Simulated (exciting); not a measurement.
# Ba2NCl: the N K edge from the Bethe–Salpeter equation, part 2 of 2

How far do the exchange and direct terms reshape the N K edge of Ba2NCl?

exciting sodium; X-ray absorption, core-level Bethe-Salpeter equation, exchange and statically screened direct term, Tamm-Dancoff, all-electron LAPW+lo LDA.

So far. Step 3 (A richer basis for the empty states): Against the first ground state the total energy moves by -15 meV an atom and the gap by 0.00 eV.

### Step 4. Screening, kernels and BSE for N atom 4

The absorber has 6 Ba at 2.81 Å (octahedral, site symmetry -3m).

Contents of input.xml:

```
<input>
  <title>Ba2NCl</title>
  <structure speciespath="." autormt="false" epslat="1.0e-5">
    <crystal>
      <basevect>3.9044228594 2.2542195888 14.4525148117</basevect>
      <basevect>-3.9044228594 2.2542195888 14.4525148117</basevect>
      <basevect>0.0000000000 -4.5084391779 14.4525148117</basevect>
    </crystal>
    <species speciesfile="Ba.xml" rmt="2.464">
      <atom coord="0.7685441800 0.7685441800 0.7685441800"/>
      <atom coord="0.2314558200 0.2314558200 0.2314558200"/>
    </species>
    <species speciesfile="Cl.xml" rmt="2.300">
      <atom coord="0.0000000000 0.0000000000 0.0000000000"/>
    </species>
    <species speciesfile="N.xml" rmt="2.300">
      <atom coord="0.5000000000 0.5000000000 0.5000000000"/>
    </species>
  </structure>
  <groundstate do="skip" xctype="LDA_PW" ngridk="3 3 3" rgkmax="7" gmaxvr="14" nempty="8" swidth="0.001" maxscl="100" epsengy="1e-5"/>
  <xs xstype="BSE" ngridk="3 3 3" ngridq="3 3 3" vkloff="0.097 0.273 0.493" rgkmax="7" nempty="66" gqmax="3" lmaxapwwf="5" lmaxemat="2" broad="0.01654" tevout="true">
    <energywindow intv="13.242 14.859" points="439"/>
    <screening screentype="full" nempty="94"/>
    <BSE xas="true" xasspecies="3" xasatom="1" xasedge="K" bsetype="singlet" nstlxas="1 62"/>
    <qpointset>
      <qpoint>0 0 0</qpoint>
    </qpointset>
    <plan>
      <doonly task="xsgeneigvec"/>
      <doonly task="writepmatxs"/>
      <doonly task="scrgeneigvec"/>
      <doonly task="scrwritepmat"/>
      <doonly task="screen"/>
      <doonly task="scrcoulint"/>
      <doonly task="exccoulint"/>
    </plan>
  </xs>
</input>
```

Contents of input.xml for the last start (plan only):

```
  <plan>
    <doonly task="bse"/>
  </plan>
```

Started as:

```bash
$ OMP_NUM_THREADS=1 mpirun -n 4 exciting
$ OMP_NUM_THREADS=4 exciting
```

Numbers of over 12 decimals in the logs are rounded to 6 here.

The program printed:

```text
| EXCITING SODIUM started for task xsgeneigvec ( 301)                          =
One-shot GS runs for BSE calculations
One-shot GS runs for k+qmt/2 grids
Info(xsgeneigvec): Generating eigenvectors for Q-point      1
Info(xsgeneigvec): Generation of eigenvectors finished
| EXCITING SODIUM started for task writepmatxs ( 320)                          =
Info(writepmatxs): Momentum matrix elements finished
| EXCITING SODIUM started for task scrgeneigvec ( 401)                         =
One-shot GS runs for BSE calculations
One-shot GS runs for k+qmt/2 grids
Info(xsgeneigvec): Generating eigenvectors for Q-point      1
Using screening GS parameters.
Info(xsgeneigvec): Generation of eigenvectors finished
| EXCITING SODIUM started for task scrwritepmat ( 420)                         =
Info(writepmatxs): Momentum matrix elements finished
Info(scrwritepmat): Momentum matrix elements for screening finished
| EXCITING SODIUM started for task screen ( 430)                               =
Info(screenlauncher): Calculating screening for unshifted q-grid.
Info(screenlauncher): Number of q points:       6
Info(screenlauncher): lowest (partially)  unoccupied state:     27
Info(screenlauncher): highest (partially) occupied state  :     26
Info(screenlauncher): number of occupied states considered:   26
Info(screenlauncher): number of unoccupied states considered:   95
Info(screenlauncher): Starting loop over q-points
Info(screenlauncher): Screening for unshifted q-grid finished
Info(screenlauncher): Screening finished
| EXCITING SODIUM started for task scrcoulint ( 440)                           =
Info(scrcoulintlauncher): Setting up screened Coulomb interaction matrix W.
Info(scrcoulintlauncher): Using momentum transfer vectors from list :   1 to  1
Info(scrcoulintlauncher): Calculating screened Coulomb interaction matrix W
Info(scrcoulintlauncher): Momentum transfer list index: iqmt=  1
Info(scrcoulintlauncher): Momentum transfer: vqmtl=   0.000   0.000   0.000
Info(scrcoulintlauncher): Calculating RR block of W
Info(scrcoulint): Inspecting occupations...
Info(setranges_modxs): Number of non-reduced k-points:       27
Info(setranges_modxs): Number of states considered:       93
Info(setranges_modxs): Number of (partially) occupied states:        2
Info(setranges_modxs): Highest (partially) occupied states:       26
Info(setranges_modxs): Number of (partially) unoccupied states:       67
Info(setranges_modxs): Lowest (partially) unoccupied states:       27
Info(scrcoulint): Selecting transitions...
Info(select_transitions): Inspecting transitions in the  band interval:
  lowest occupied state:   1
  highest occupied state:   2
  lowest unoccupied state:  27
  highest unoccupied state:  88
  Opening gap with a scissor of:      0.000/H      0.000/eV
Info(select_transitions): Number of participating transitions:    3348
Info(scrcoulint): Size of file SCCLI will be about     0.086607 GB
Info(scrcoulint): Using q-grid
Info(scrcoulint): Number of reduced q-points:      6
Info(scrcoulint): Number of non-reduced q-points:     27
Info(scrcoulint): Calculating W(G1,G2,qr) fourier coefficients
Info(scrcoulint): Calculating W matrix elements
Info(scrcoulintlauncher): Screened coulomb interaction finished for iqmt=   1
| EXCITING SODIUM started for task exccoulint ( 441)                           =
Info(exccoulintlauncher): Setting up exchange interaction matrix V.
Info(exccoulintlauncher): Using momentum transfer vectors from list :   1 to  1
Info(exccoulintlauncher):Calculating exchange interaction matrix V
Info(exccoulintlauncher): Momentum transfer list index: iqmt=  1
Info(exccoulintlauncher): Momentum transfer: vqmtl=   0.000   0.000   0.000
Info(exccoulintlauncher): Calculating RR block of V
Info(exccoulint): Inspecting occupations...
Info(setranges_modxs): Number of non-reduced k-points:       27
Info(setranges_modxs): Number of states considered:       93
Info(setranges_modxs): Number of (partially) occupied states:        2
Info(setranges_modxs): Highest (partially) occupied states:       26
Info(setranges_modxs): Number of (partially) unoccupied states:       67
Info(setranges_modxs): Lowest (partially) unoccupied states:       27
Info(exccoulint): Selecting transitions...
Info(select_transitions): Inspecting transitions in the  band interval:
  lowest occupied state:   1
  highest occupied state:   2
  lowest unoccupied state:  27
  highest unoccupied state:  88
  Opening gap with a scissor of:      0.000/H      0.000/eV
Info(select_transitions): Number of participating transitions:    3348
Info(exccoulint): Size of file EXCLI will be about     0.086607 GB
Info(exccoulint): Generating plane wave matrix elements for momentum transfer iqmt=   1
  Timing (in seconds)	   :     833.310
Info(exccoulint): Generating V matrix elements
Info(exccoulint): Zeroing Coulomb potential at G+qmt index:  1
Info(exccoulintlauncher): Exchange interaction finished for iqmt=   1
| EXCITING SODIUM started for task bse ( 445)                                  =
Info(bselauncher): Init time:    1.591174
Info(bselauncher): Setting up and diagonalizing BSE Hamiltonian.
Info(bselauncher): Using momentum transfer vectors from list :   1 to  1
Info(bselauncher): Distributing qmt-points over   1 processes.
Info(bselauncher): BSE type: singlet
Info(bselauncher): Momentum transfer list index: iqmt=  1
Info(bselauncher): Momentum transfer: vqmtl=   0.000   0.000   0.000
Info(bse): Inspecting occupations...
Info(setranges_modxs): Number of non-reduced k-points:       27
Info(setranges_modxs): Number of states considered:       93
Info(setranges_modxs): Number of (partially) occupied states:        2
Info(setranges_modxs): Highest (partially) occupied states:       26
Info(setranges_modxs): Number of (partially) unoccupied states:       67
Info(setranges_modxs): Lowest (partially) unoccupied states:       27
Info(select_transitions): Inspecting transitions in the  band interval:
  lowest occupied state:   1
  highest occupied state:   2
  lowest unoccupied state:  27
  highest unoccupied state:  88
  Opening gap with a scissor of:      0.000/H      0.000/eV
Info(select_transitions): Number of participating transitions:    3348
Info(bse): Selecting transitions...
Info(bse):bsegap (eV):   372.153944
Info(bse): Assembling BSE matrix
  RR/RA blocks of global BSE-Hamiltonian:
  Size of the Hamiltonian:    3348
  Number of k-points:      27
  Distributing matrix to   1 processes
  Local matrix shape   3348 x  3348
Info(bse): max local RAM needed for BSE matrices ~     0.167029 GB
Info(setup_bse_block): Setting up RR part of hamiltonian
Info(setup_bse_block): Singlet spin state
Info(bse): Diagonalizing RR Hamiltonian (TDA)
Info(bse): Invoking Lapack routine ZHEEVR
      3348 eigen solutions found in the interval:
         i1=       1 i2=    3348
Info(bse): Writing excition energies and oscillator strengths to text file.
Info(makespectrum_dist): Making spectrum using formula for coupling with time reversed AR basis.
Info(makespectrum_dist): Using formalism for vanishing momentum transfer.
Info(writederived): Writing quantities derived from the macroscopic dielectric function.
Info(bselauncher): Spectrum finished for iqmt=  1
Info(bselauncher): All done for BSE type singlet
```

It took 34 min on 4 MPI ranks of Intel Xeon at 2.70GHz, shared host.

Wall time by task: xsgeneigvec 9.4 s, writepmatxs 9.8 s, scrgeneigvec 7.6 s, scrwritepmat 7.6 s, screen 4.6 min, scrcoulint 14 min, exccoulint 14 min, bse 48 s.

The N K spectrum of N atom 4 (energy from the Kohn–Sham onset, core level to the lowest empty state found on the meshes used, 372.15 eV; the shifted mesh sets it, since it comes nearer the band minimum than the ground-state mesh; Im ε scaled to the maximum of the singlet run; cut below the end of the band set):

```
E (eV)  isotropic  ε ⊥ c  ε ∥ c
  -3.0       0.03   0.03   0.03
  -2.0       0.05   0.04   0.06
  -1.0       0.10   0.09   0.13
   0.0       0.39   0.31   0.54
   1.0       0.98   0.89   1.16
   2.0       0.67   0.73   0.55
   3.0       0.55   0.61   0.43
   4.0       0.54   0.53   0.57
   5.0       0.46   0.43   0.51
   6.0       0.40   0.37   0.44
   7.0       0.48   0.51   0.42
   8.0       0.19   0.20   0.17
   9.0       0.24   0.27   0.19
  10.0       0.20   0.23   0.14
  11.0       0.23   0.25   0.17
  12.0       0.20   0.17   0.26
  13.0       0.16   0.13   0.22
  14.0       0.14   0.13   0.16
  15.0       0.15   0.14   0.17
  16.0       0.15   0.15   0.14
  17.0       0.16   0.16   0.14
  18.0       0.18   0.16   0.20
  19.0       0.22   0.24   0.17
  20.0       0.21   0.20   0.23
  21.0       0.15   0.12   0.20
```

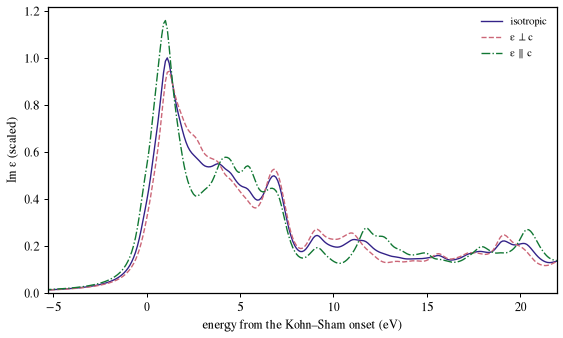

The N K edge of N atom 4.

Maxima (height): 1.1 eV (1.00), 3.8 eV (0.55), 6.8 eV (0.50), 9.1 eV (0.24), 11.1 eV (0.23), 15.6 eV (0.16) and 19.2 eV (0.22).

The Hamiltonian has 3348 rows. The lowest groups of eigenvalues and the brightest ones, on the scale above. Core spinors bring spin-forbidden partners, so dark means forbidden by spin or by symmetry, and the shifted mesh splits states that symmetry would keep together:

```
energy (eV)  states within 10 meV  relative strength
     -0.671                     2             0.0077
     -0.624                     2             0.0070
     -0.319                     2              0.012
     -0.155                     2               0.24
     -0.101                     2              0.021
     -0.083                     2              0.090
      0.468                     1               0.47
      0.896                     1               0.58
      1.028                     1               1.00
      1.115                     1               0.63
      1.132                     2               0.46
      1.160                     2               0.43
      1.773                     3               0.25
```

### Step 5. Independent particles

Changes to input.xml since step 4:

```diff
@@ -23,3 +23,3 @@
     <screening screentype="full" nempty="94"/>
-    <BSE xas="true" xasspecies="3" xasatom="1" xasedge="K" bsetype="singlet" nstlxas="1 62"/>
+    <BSE xas="true" xasspecies="3" xasatom="1" xasedge="K" bsetype="IP" nstlxas="1 62"/>
     <qpointset>
@@ -28,9 +28,3 @@
     <plan>
-      <doonly task="xsgeneigvec"/>
-      <doonly task="writepmatxs"/>
-      <doonly task="scrgeneigvec"/>
-      <doonly task="scrwritepmat"/>
-      <doonly task="screen"/>
-      <doonly task="scrcoulint"/>
-      <doonly task="exccoulint"/>
+      <doonly task="bse"/>
     </plan>
```

Started as:

```bash
$ OMP_NUM_THREADS=4 exciting
```

The program printed:

```text
| EXCITING SODIUM started for task bse ( 445)                                  =
Info(bselauncher): Init time:    1.514846
Info(bselauncher): Setting up and diagonalizing BSE Hamiltonian.
Info(bselauncher): Using momentum transfer vectors from list :   1 to  1
Info(bselauncher): Distributing qmt-points over   1 processes.
Info(bselauncher): BSE type: IP
Info(bselauncher): Momentum transfer list index: iqmt=  1
Info(bselauncher): Momentum transfer: vqmtl=   0.000   0.000   0.000
Info(bse): Inspecting occupations...
Info(setranges_modxs): Number of non-reduced k-points:       27
[...]
highest unoccupied state:  88
  Opening gap with a scissor of:      0.000/H      0.000/eV
Info(select_transitions): Number of participating transitions:    3348
Info(bse): Selecting transitions...
Info(bse):bsegap (eV):   372.153944
Info(bse): IP requested, nothing much to do
Info(bse): Writing excition energies and oscillator strengths to text file.
Info(makespectrum_dist): Making spectrum using formula for coupling with time reversed AR basis.
Info(makespectrum_dist): Using formalism for vanishing momentum transfer.
Info(writederived): Writing quantities derived from the macroscopic dielectric function.
Info(bselauncher): Spectrum finished for iqmt=  1
Info(bselauncher): All done for BSE type IP
```

Run time: 3 s. Hardware: 4 threads.

Maxima (height): 2.7 eV (0.53), 5.3 eV (0.49), 6.1 eV (0.51), 8.3 eV (0.66) and 21.0 eV (0.32); 4 lower ones aren't listed. Against the singlet run the r.m.s. difference is 59 %. Moving the earlier curve by +1.7 eV leaves 32 %. The highest maximum lies at 8.3 eV (0.66), against 1.1 eV (1.00).

### Step 6. Exchange alone

Changes to input.xml since step 5:

```diff
@@ -23,3 +23,3 @@
     <screening screentype="full" nempty="94"/>
-    <BSE xas="true" xasspecies="3" xasatom="1" xasedge="K" bsetype="IP" nstlxas="1 62"/>
+    <BSE xas="true" xasspecies="3" xasatom="1" xasedge="K" bsetype="RPA" nstlxas="1 62"/>
     <qpointset>
```

Started as:

```bash
$ OMP_NUM_THREADS=4 exciting
```

The program printed:

```text
| EXCITING SODIUM started for task bse ( 445)                                  =
Info(bselauncher): Init time:    1.448906
Info(bselauncher): Setting up and diagonalizing BSE Hamiltonian.
Info(bselauncher): Using momentum transfer vectors from list :   1 to  1
Info(bselauncher): Distributing qmt-points over   1 processes.
Info(bselauncher): BSE type: RPA
Info(bselauncher): Momentum transfer list index: iqmt=  1
Info(bselauncher): Momentum transfer: vqmtl=   0.000   0.000   0.000
Info(bse): Inspecting occupations...
Info(setranges_modxs): Number of non-reduced k-points:       27
[...]
Info(setup_bse_block): Setting up RR part of hamiltonian
Info(setup_bse_block): Using RPA approximation
Info(bse): Diagonalizing RR Hamiltonian (TDA)
Info(bse): Invoking Lapack routine ZHEEVR
      3348 eigen solutions found in the interval:
         i1=       1 i2=    3348
Info(bse): Writing excition energies and oscillator strengths to text file.
Info(makespectrum_dist): Making spectrum using formula for coupling with time reversed AR basis.
Info(makespectrum_dist): Using formalism for vanishing momentum transfer.
Info(writederived): Writing quantities derived from the macroscopic dielectric function.
Info(bselauncher): Spectrum finished for iqmt=  1
Info(bselauncher): All done for BSE type RPA
```

It took 48 s on 4 threads.

Maxima (height): 2.7 eV (0.50), 6.2 eV (0.50), 8.3 eV (0.68), 10.0 eV (0.32) and 21.0 eV (0.33); 3 lower ones aren't listed. The spectrum differs from the independent-particle run by 4 % r.m.s.

### Step 7. Local-field cutoff

Changed against the first singlet run: cutoff of the kernels (bohr⁻¹) from 3 to 2.

Changes to input.xml since step 6:

```diff
@@ -20,6 +20,6 @@
   <groundstate do="skip" xctype="LDA_PW" ngridk="3 3 3" rgkmax="7" gmaxvr="14" nempty="8" swidth="0.001" maxscl="100" epsengy="1e-5"/>
-  <xs xstype="BSE" ngridk="3 3 3" ngridq="3 3 3" vkloff="0.097 0.273 0.493" rgkmax="7" nempty="66" gqmax="3" lmaxapwwf="5" lmaxemat="2" broad="0.01654" tevout="true">
+  <xs xstype="BSE" ngridk="3 3 3" ngridq="3 3 3" vkloff="0.097 0.273 0.493" rgkmax="7" nempty="66" gqmax="2" lmaxapwwf="5" lmaxemat="2" broad="0.01654" tevout="true">
     <energywindow intv="13.242 14.859" points="439"/>
     <screening screentype="full" nempty="94"/>
-    <BSE xas="true" xasspecies="3" xasatom="1" xasedge="K" bsetype="RPA" nstlxas="1 62"/>
+    <BSE xas="true" xasspecies="3" xasatom="1" xasedge="K" bsetype="singlet" nstlxas="1 62"/>
     <qpointset>
@@ -28,3 +28,6 @@
     <plan>
-      <doonly task="bse"/>
+      <doonly task="xsgeneigvec"/>
+      <doonly task="screen"/>
+      <doonly task="scrcoulint"/>
+      <doonly task="exccoulint"/>
     </plan>
```

Contents of input.xml for the last start (plan only):

```
  <plan>
    <doonly task="bse"/>
  </plan>
```

Started as:

```bash
$ OMP_NUM_THREADS=1 mpirun -n 4 exciting
$ OMP_NUM_THREADS=4 exciting
```

The program printed:

```text
| EXCITING SODIUM started for task xsgeneigvec ( 301)                          =
One-shot GS runs for BSE calculations
One-shot GS runs for k+qmt/2 grids
Info(xsgeneigvec): Generating eigenvectors for Q-point      1
Info(xsgeneigvec): Generation of eigenvectors finished
| EXCITING SODIUM started for task screen ( 430)                               =
Info(screenlauncher): Calculating screening for unshifted q-grid.
Info(screenlauncher): Number of q points:       6
Info(screenlauncher): lowest (partially)  unoccupied state:     27
[...]
Info(setup_bse_block): Setting up RR part of hamiltonian
Info(setup_bse_block): Singlet spin state
Info(bse): Diagonalizing RR Hamiltonian (TDA)
Info(bse): Invoking Lapack routine ZHEEVR
      3348 eigen solutions found in the interval:
         i1=       1 i2=    3348
Info(bse): Writing excition energies and oscillator strengths to text file.
Info(makespectrum_dist): Making spectrum using formula for coupling with time reversed AR basis.
Info(makespectrum_dist): Using formalism for vanishing momentum transfer.
Info(writederived): Writing quantities derived from the macroscopic dielectric function.
Info(bselauncher): Spectrum finished for iqmt=  1
Info(bselauncher): All done for BSE type singlet
```

It took 15 min on 4 MPI ranks.

These settings are cheaper. Against the singlet run the r.m.s. difference is 9 %. The highest maximum lies at 1.1 eV (0.89), against 1.1 eV (1.00). The kernels miss the short-range part of the Coulomb interaction, its components above their cutoff.

| E (eV) | first run | this run |
| --- | --- | --- |
| -3.0 | 0.03 | 0.03 |
| -2.0 | 0.05 | 0.04 |
| -1.0 | 0.10 | 0.09 |
| 0.0 | 0.39 | 0.34 |
| 1.0 | 0.98 | 0.87 |
| 2.0 | 0.67 | 0.61 |
| 3.0 | 0.55 | 0.51 |
| 4.0 | 0.54 | 0.51 |
| 5.0 | 0.46 | 0.45 |
| 6.0 | 0.40 | 0.39 |
| 7.0 | 0.48 | 0.51 |
| 8.0 | 0.19 | 0.21 |
| 9.0 | 0.24 | 0.25 |
| 10.0 | 0.20 | 0.21 |
| 11.0 | 0.23 | 0.24 |
| 12.0 | 0.20 | 0.22 |
| 13.0 | 0.16 | 0.17 |
| 14.0 | 0.14 | 0.16 |
| 15.0 | 0.15 | 0.16 |
| 16.0 | 0.15 | 0.16 |
| 17.0 | 0.16 | 0.17 |
| 18.0 | 0.18 | 0.19 |
| 19.0 | 0.22 | 0.24 |
| 20.0 | 0.21 | 0.24 |
| 21.0 | 0.15 | 0.18 |

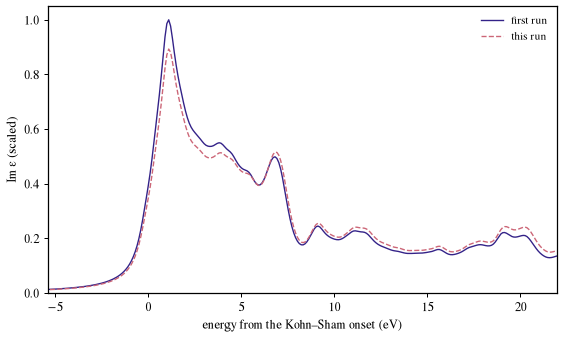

This run beside the first singlet run.

### Step 8. The levels of theory side by side

| level | curve passes 0.15 (eV) | highest maximum (eV) | its height |
| --- | --- | --- | --- |
| IP | 1.1 | 8.3 | 0.66 |
| RPA | 1.2 | 8.3 | 0.68 |
| singlet | -0.7 | 1.1 | 1.00 |

```csv
E (eV),IP,RPA,singlet
-3.0,0.01,0.01,0.03
-2.0,0.02,0.02,0.05
-1.0,0.03,0.02,0.10
0.0,0.05,0.05,0.39
1.0,0.14,0.13,0.98
2.0,0.37,0.33,0.67
3.0,0.49,0.46,0.55
4.0,0.44,0.42,0.54
5.0,0.48,0.46,0.46
6.0,0.51,0.49,0.40
7.0,0.40,0.40,0.48
8.0,0.58,0.57,0.19
9.0,0.32,0.34,0.24
10.0,0.31,0.32,0.20
11.0,0.26,0.26,0.23
12.0,0.29,0.30,0.20
13.0,0.26,0.26,0.16
14.0,0.21,0.22,0.14
15.0,0.19,0.20,0.15
16.0,0.19,0.20,0.15
17.0,0.17,0.18,0.16
18.0,0.19,0.19,0.18
19.0,0.19,0.19,0.22
20.0,0.27,0.27,0.21
21.0,0.32,0.33,0.15
```

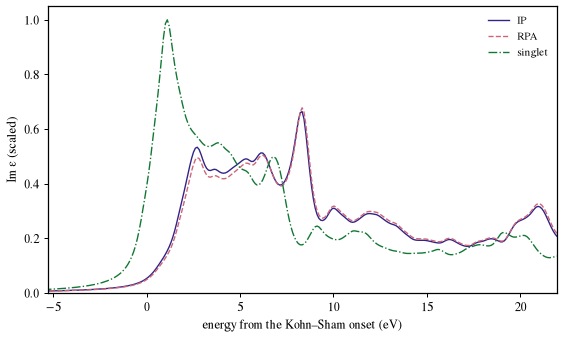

The spectrum at each level.

### Step 9. Summary of results

```
absorber and edge   : N K, atom 4
surroundings        : 6 Ba at 2.81 Å (octahedral, site symmetry -3m)
first bright state  : -0.15 eV from the Kohn–Sham onset, on this mesh
highest maximum     : 1.1 eV
cost of the BSE run : 34 min on 4 MPI ranks of Intel Xeon at 2.70GHz, shared host; the last task ran on as many threads
```

What this shows: Is a core exciton bound? Undecided on this mesh: the first bright state (over 5 % of the brightest) lies at -0.15 eV from the Kohn–Sham onset; weaker or dark states reach down to -0.67 eV. Exchange alone changes the independent-particle spectrum by 4 % r.m.s. A mesh of 27 points doesn't converge binding energies, and fine structure above the first lines is partly noise of the mesh. The kernel cutoff is low for a compact core orbital, so the effect of exchange is a lower bound. The zero comes from the shifted mesh, which comes near the band minimum without meeting it. The Kohn–Sham onset, 372 eV, is no photon energy: the scale needs a rigid shift. Bands and screening come from semilocal DFT, whose small gap overscreens. Vibrations and energy-dependent lifetimes are left out. The structure is a Materials Project entry, computed there, and may be a hypothetical form.

[Banner, clock and machine lines of the logs are left out without a mark of their own.]

[Logs are printed without paths, hosts, clocks, repeated set-up lines and the standing remarks that a program may print on its own settings, such as how far it seeks lower states.]

[Hosts, paths, dates, database ids (printed as entryN), source tags and the programs' standing remarks are cut or masked in the printed files.]
